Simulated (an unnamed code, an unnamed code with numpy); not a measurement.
# Band extrema and thermoelectric coefficients of InP, part 2 of 2

How do electrons and holes move in InP? Find the band edges, their curvature and the transport coefficients against doping.

unnamed code; DFT LDA, scalar-relativistic, plane waves, PAW.

So far, gap on the ground-state mesh (eV): step 2 (a first look on a coarse mesh) 0.478; step 3 (relaxing cell and atoms, k-mesh 10×10×10, smearing width 0.02 eV) 0.577. The relaxed cell has a = 5.827 Å (conventional setting).

The database entry behind the starting cell differs from later determinations by our own check (0.1 to 0.3 % short, probably kX units), so it need not match the best structure at ambient conditions.

## Step 6: Curvature at the band edges

Central differences along 13 directions give the curvature at each extremum. Two step lengths are used, which the caption names.

input.yaml reads:

```yaml
crystal:
  lattice:
    - [0.0, 2.9135474917, 2.9135474917]
    - [2.9135474917, 0.0, 2.9135474917]
    - [2.9135474917, 2.9135474917, 0.0]
  atoms:
    - { symbol: In, position: [0.0, 0.0, 0.0] }
    - { symbol: P, position: [0.75, 0.75, 0.75] }
kpoints:
  mp_grid: { grid: [10, 10, 10] }
hamiltonian:
  xc: lda
scf:
  occupations: { method: gaussian, width: 0.01 }
  n_extra_bands: 8
output:
  eigenvalues: true
  eigenstates:
    kpoints:
      - [0.0, 0.0, 0.0]
      - [0.0, 0.003709644, 0.003709644]
      - [0.003709644, 0.0, 0.003709644]
      - [0.003709644, 0.003709644, 0.0]
      - [0.002623114, 0.002623114, 0.005246229]
      - [-0.002623114, 0.002623114, 0.0]
      - [0.002623114, 0.005246229, 0.002623114]
      - [-0.002623114, 0.0, 0.002623114]
      [... 204 more points cut here ...]
checkpoint:
  read: start.run
  write: ck
  compress: false
  write_wavefunctions: false
  write_every: 100000
```

Started as:

```sh
$ dft run input.yaml --threads 16 --pin off --max-ram 61440MiB --backend cuda --events-out ev --progress --plain --runs-dir out
```

Numbers of over 12 decimals in the logs are rounded to 6 here.

Log:

```text
[...]
GPU FFT provider: cuFFT
GPU libraries: cuBLAS 13.8.1, cuFFT 12.4.0, cuSOLVER 12.3.2
[...]
Crystal: 2 atoms, lattice volume = 49.465 Å³
Basis set: ecut = 420 eV, 941 PW (Γ)
Bands: 17, of which v1, the nominal top of the filled ones, is band 9 counted from 1 (8 counted from 0)
Symmetry: 24 space group operations
[...]
k-points: 47 of 1000 (time reversal used)
[...]
GPU buffer pool allocated for 27000 grid points (all kernels)
[...]
SCF iter   2: F=-6183.552652 eV  HF=-6183.552652 eV  |F-HF|=2.73e-12  |Δ(HF+E_count)|=   5.92e-6  Δρ=1.86e-7  dr2=8.15e-12  ethr=1.00e-12  ⟨swp⟩=6.7  Hψ=3539  notcnv=0
SCF 1 converged in 2 iterations: F = -6183.552652 eV  dr2 = 8.15e-12
[...]
SCF converged after 2 iterations
Free energy (F): -6183.552652 eV
[...]
Internal energy: -6183.552652 eV  (E = F + TS)
E sigma→0 (E₀):  -6183.552652 eV
Fermi energy:    7.253583 eV
[...]
--- Band table (eV; the first three rows and the last of 47) ---
  k-point 0: bands = [... 5 lower, -4.7140, 6.9651, 6.9651, 6.9651, 7.5418, 10.9226, 10.9226, 10.9226, ... 4 higher]
  k-point 1: bands = [... 5 lower, -4.5948, 5.7438, 6.8334, 6.8334, 8.3648, 10.9918, 11.1167, 11.1167, ... 4 higher]
  k-point 2: bands = [... 5 lower, -4.2520, 4.1737, 6.5371, 6.5371, 8.6709, 11.5029, 11.5029, 11.6352, ... 4 higher]
  k-point 46: bands = [... 5 lower, -2.1314, 1.1497, 3.9446, 3.9626, 10.6283, 10.9283, 13.0074, 13.4201, ... 4 higher]
```

Elapsed: 2.6 s, on 1 × NVIDIA GB200 with 16 threads of Arm Neoverse V2, shared host; peak memory 1 GiB; 2.7 s of CPU time.

Numbers from this step:

```yaml
gap: 0.5767 eV
least_direct_gap_at_the_extrema: 0.5767 eV
```

Principal masses from central differences at 0.008 and 0.03 1/Å; none where several bands meet, where no mass tensor could be fitted or where the gap at the point is too small for a parabola. Band extrema:

```
      band          point  k1    k2    k3  valleys in the zone  degeneracy  E - E_VBM (eV)  direct gap there (eV)  m1 (m_e)  m2 (m_e)  m3 (m_e)  DOS mass of one valley (m_e)  conductivity mass (m_e)  non-parabolicity (1/eV)
conduction        (0,0,0)   0     0     0                    1           1          0.5767                 0.5767    0.0456    0.0456    0.0456                        0.0456                   0.0456                      1.8
conduction     (0,0,-0.5)   0     0  -0.5                    4           1           1.349                  2.366     0.132     0.132      2.01                         0.328                    0.192                        -
conduction  (0,-0.5,-0.5)   0  -0.5  -0.5                    3           1           1.572                   3.99     0.252     0.252      2.38                         0.533                    0.359                        -
   valence        (0,0,0)   0     0     0                    1           3               0                 0.5767         -         -         -                             -                        -                        -
```

Cartesian directions of the cell. Directional masses, by row:

```
      band          point  branch from the edge  offset from the edge (eV)  m along 100 (m_e)  m along 010 (m_e)  m along 001 (m_e)  m along 110 (m_e)  m along 101 (m_e)  m along 011 (m_e)  m along 111 (m_e)
conduction        (0,0,0)                     1                          0             0.0456             0.0456             0.0456             0.0456             0.0456             0.0456             0.0456
conduction     (0,0,-0.5)                     1                          0              0.192              0.192              0.192              0.349              0.133              0.133              0.148
conduction  (0,-0.5,-0.5)                     1                          0               2.38              0.252              0.252              0.456              0.456              0.252              0.359
   valence        (0,0,0)                     1                          0              0.412              0.412              0.412                2.5                2.5                2.5              0.931
   valence        (0,0,0)                     2                          0              0.412              0.412              0.412              0.411              0.411              0.411              0.931
   valence        (0,0,0)                     3                          0             0.0454             0.0454             0.0454             0.0416             0.0416             0.0416             0.0405
```

The refined gap is 0.577 eV, within a few meV of the value on the ground-state mesh. The valence top is threefold here, which spin–orbit coupling would split.

## Step 7: Transport from the interpolated bands

Boltzmann transport with one relaxation time: doping only moves the chemical potential, and τ drops out of the Seebeck and Hall coefficients.

This step: DFT LDA, scalar-relativistic, plane waves, PAW (unnamed code with numpy post-processing).

Numbers from this step:

* hole density-of-states mass at 300 K: 1.25 m_e, all valleys
* electron density-of-states mass at 300 K: 0.071 m_e, all valleys; rough where light
* gap used: 0.5767 eV

Rigid bands, constant relaxation time; rows that the mesh does not resolve are left out; x, y and z agree. Transport, by row:

```csv
T (K),"doping (cm^-3, + holes)",mu - E_VBM (eV),S x (uV/K),sigma/tau x (1/(Ω m s)),kappa_e/tau x (W/(m K s)),S² sigma/tau x (W/(m K² s)),"R_H, B along z (cm³/C)",Lorenz number (1e-8 V²/K²),conductivity mass (m_e),minority/majority carriers,mean S with tau ~ 1/DOS (uV/K)
300,-1.00e21,1.617,-38.9,1.02e20,7.53e14,1.55e11,-0.00495,2.46,0.276,2.40e-29,4.8
300,-3.00e20,1.438,-48.4,3.55e19,2.75e14,8.33e10,-0.0176,2.58,0.238,8.30e-26,17.6
300,-1.00e20,1.251,-13.8,1.52e19,1.16e14,2.89e9,-0.0596,2.54,0.185,3.40e-22,9.8
300,1.00e17,0.1514,740.8,5.46e15,3.70e10,3.00e9,88,2.26,0.516,3.40e-7,668.3
300,1.00e18,0.0916,542.6,5.47e16,3.70e11,1.61e10,8.79,2.26,0.515,3.40e-9,470.3
300,3.00e18,0.0627,448.5,1.64e17,1.11e12,3.31e10,2.92,2.26,0.514,3.70e-10,376.1
300,1.00e19,0.0297,346.9,5.52e17,3.75e12,6.64e10,0.868,2.27,0.511,3.10e-11,274.3
300,3.00e19,-0.0038,258.6,1.68e18,1.15e13,1.13e11,0.281,2.27,0.502,2.80e-12,186.4
300,1.00e20,-0.0503,173.9,5.84e18,3.79e13,1.77e11,0.077,2.16,0.482,1.40e-13,113.9
300,3.00e20,-0.1127,101.7,1.87e19,1.16e14,1.93e11,0.0218,2.06,0.452,4.20e-15,77.5
300,1.00e21,-0.2478,41,6.08e19,4.28e14,1.02e11,0.00579,2.34,0.463,6.70e-18,22.6
600,-1.00e21,1.6,-73.4,9.96e19,1.46e15,5.36e11,-0.00497,2.44,0.283,4.00e-15,3.4
600,-3.00e20,1.415,-89.5,3.52e19,6.13e14,2.82e11,-0.0178,2.91,0.24,4.80e-13,54.9
600,-1.00e20,1.226,-48.8,1.52e19,2.80e14,3.61e10,-0.0605,3.08,0.186,5.50e-11,22.1
600,-3.00e19,0.9517,-52.8,6.92e18,9.66e13,1.93e10,-0.21,2.33,0.122,3.70e-8,-3.1
600,-1.00e18,0.5686,-249.4,3.39e17,3.90e12,2.11e10,-6.3,1.92,0.0833,0.0018,-214.5
600,1.00e17,0.3528,143.4,1.37e16,4.22e12,2.82e8,-60.8,51.4,-,0.16,-521.1
600,1.00e18,0.2425,621.8,6.04e16,1.59e12,2.33e10,6.47,4.4,0.468,0.0023,52.1
600,3.00e18,0.1855,543.7,1.79e17,2.29e12,5.28e10,2.35,2.14,0.473,2.50e-4,393.3
600,1.00e19,0.1223,442.3,5.96e17,6.69e12,1.17e11,0.71,1.87,0.473,2.20e-5,373.1
600,3.00e19,0.0625,348.9,1.80e18,1.99e13,2.19e11,0.234,1.84,0.471,2.30e-6,289.5
600,1.00e20,-0.0096,248.8,6.06e18,6.67e13,3.75e11,0.0679,1.83,0.465,1.70e-7,197.8
600,3.00e20,-0.0927,161.4,1.85e19,2.08e14,4.81e11,0.0212,1.87,0.458,1.20e-8,124.4
600,1.00e21,-0.2389,81,5.96e19,7.73e14,3.91e11,0.00579,2.16,0.473,2.10e-10,50.5
900,-3.00e20,1.377,-123.2,3.44e19,9.83e14,5.23e11,-0.0182,3.17,0.246,1.40e-8,59.2
900,-1.00e20,1.184,-89.2,1.50e19,4.88e14,1.19e11,-0.062,3.62,0.188,5.10e-7,20.4
900,-3.00e19,0.9296,-85.5,6.59e18,1.50e14,4.82e10,-0.215,2.54,0.128,4.50e-5,-22.5
900,-1.00e19,0.7452,-135.3,2.70e18,5.27e13,4.95e10,-0.644,2.17,0.104,0.0014,-94
900,-3.00e18,0.6063,-209.9,9.23e17,2.19e13,4.07e10,-2.06,2.63,0.0942,0.028,-176.2
900,-1.00e18,0.5222,-245.4,4.00e17,2.26e13,2.41e10,-4.7,6.28,-,0.2,-245.8
900,-1.00e17,0.4646,-191.1,2.30e17,3.32e13,8.38e9,-7.21,16.1,-,0.84,-299.6
900,1.00e17,0.4509,-155.2,2.06e17,3.64e13,4.96e9,-7.52,19.7,-,0.84,-312.2
900,1.00e18,0.3973,93.8,1.63e17,4.54e13,1.44e9,-5.39,30.9,-,0.22,-357.2
900,3.00e18,0.3279,415.9,2.23e17,3.53e13,3.85e10,0.00358,17.6,-,0.037,-361.3
900,1.00e19,0.2364,470.6,6.13e17,2.13e13,1.36e11,0.563,3.86,0.462,0.0036,-55.6
900,3.00e19,0.1492,394.3,1.80e18,3.25e13,2.80e11,0.212,2,0.469,3.90e-4,246.5
900,1.00e20,0.0481,294.2,6.01e18,9.75e13,5.20e11,0.0634,1.8,0.469,3.20e-5,236
900,3.00e20,-0.0587,204,1.80e19,2.99e14,7.50e11,0.0204,1.84,0.469,2.70e-6,159.7
900,1.00e21,-0.2227,116.6,5.81e19,1.08e15,7.89e11,0.00569,2.06,0.485,9.70e-8,77.4
```

Mean of the diagonal. Seebeck coefficient against p-type doping:

| p-type doping (cm^-3) | 300 K (μV/K) | 600 K (μV/K) | 900 K (μV/K) |
| --- | --- | --- | --- |
| 1.0e17 | 741 | 143 | -155 |
| 1.0e18 | 543 | 622 | 93.8 |
| 3.0e18 | 448 | 544 | 416 |
| 1.0e19 | 347 | 442 | 471 |
| 3.0e19 | 259 | 349 | 394 |
| 1.0e20 | 174 | 249 | 294 |
| 3.0e20 | 102 | 161 | 204 |
| 1.0e21 | 41 | 81 | 117 |

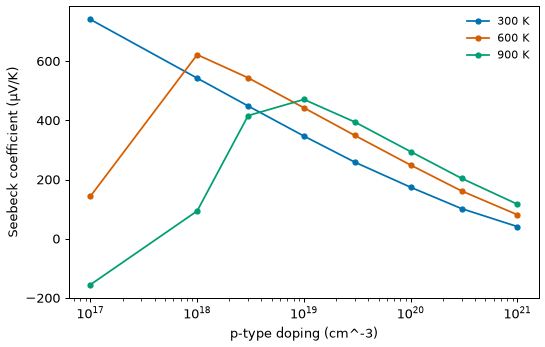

Seebeck coefficient against p-type doping.

Density of states against energy, zero at the valence-band maximum; read off at these points:

```csv
energy (eV),density of states (states/eV/cell)
-1.46,1.66
-1.40,1.51
-1.36,1.67
-1.20,1.59
-1.00,1.21
-0.90,1.12
-0.80,0.805
-0.60,0.599
-0.40,0.347
-0.20,0.269
0.00,0.024
0.20,0
0.40,0
0.60,0.00200
0.80,0.002
1.00,0.009
1.20,0.0250
1.40,0.100
1.60,0.259
1.80,0.64
2.00,0.877
```

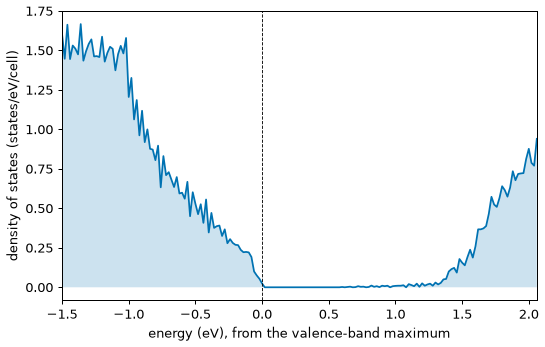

Density of states, plotted against energy.

The hot, lightly doped rows show conduction by both carriers. Its onset is set by the gap, which a semilocal level does not get right.

Settings: bands on 14×14×14 points, 692 star functions (5 a point), sums on 90×90×90; no shift of the gap.

The thermal density-of-states mass of electrons, 0.071 mₑ, differs from 0.046 mₑ from the curvature and the valley count: the sum on the mesh is rough for so light a band.

## Step 8: Outcome

```
gap                                                      : 0.577 eV, direct
valence-band maximum                                     : k = (0, 0, 0)
conduction-band minimum                                  : k = (0, 0, 0)
electron masses (mₑ)                                     : 0.0456, 0.0456, 0.0456
hole masses along [100], from the top branch down (mₑ)   : 0.412, 0.412, 0.0454
hole masses along [111], from the top branch down (mₑ)   : 0.931, 0.931, 0.0405
Seebeck coefficient at 300 K, p-type 1e19 cm⁻³ (x, y, z) : 347, 347, 347 µV/K
```

InP has a direct gap of 0.58 eV at this level, from k = (0, 0, 0) to k = (0, 0, 0), with conductivity masses of 0.046 mₑ (from the curvature) for electrons and 0.52 mₑ (thermal average) for holes. The conduction valley is nearly isotropic. It turns non-parabolic quickly (1.8 per eV), so the mass rises with filling. The valence top is 3-fold degenerate, so holes have several branches whose masses depend on direction. Spin–orbit coupling, left out here, would split a branch off, which lowers the hole density of states and the p-type Seebeck coefficient. At 1e20 cm⁻³ and 300 K the power factor over τ is larger for holes, by a factor of 61; equal relaxation times are assumed, which favours heavy bands. At low doping and high temperature, carriers excited across this gap cut the Seebeck coefficient and raise the Lorenz number. Between 1e17 and 1e18 cm⁻³ the Seebeck coefficient of holes falls by 198 µV/K, the (k/e) ln 10 = 198 µV/K a decade of a non-degenerate gas. At 300 K and 1e18 cm⁻³ the holes give a Lorenz number of 2.26e-8 V²/K², against 1.86e-8 for one parabolic band: non-parabolic or further bands raise it, and so does an edge that the interpolation resolves poorly, so the value is rough. Semilocal functionals usually give gaps that are too small, and light masses that are too light along with them. Spin–orbit coupling is left out, which can shift and split bands of the heavier elements.

[Launcher and loader lines and one remark on files are left out of these logs.]

[Logs are printed without paths, hosts, clocks, repeated set-up lines and the standing remarks that a program may print on its own settings, such as how far it seeks lower states.]

[Hosts, paths, dates, database ids (printed as entryN), source tags and the programs' standing remarks are cut or masked in the printed files.]
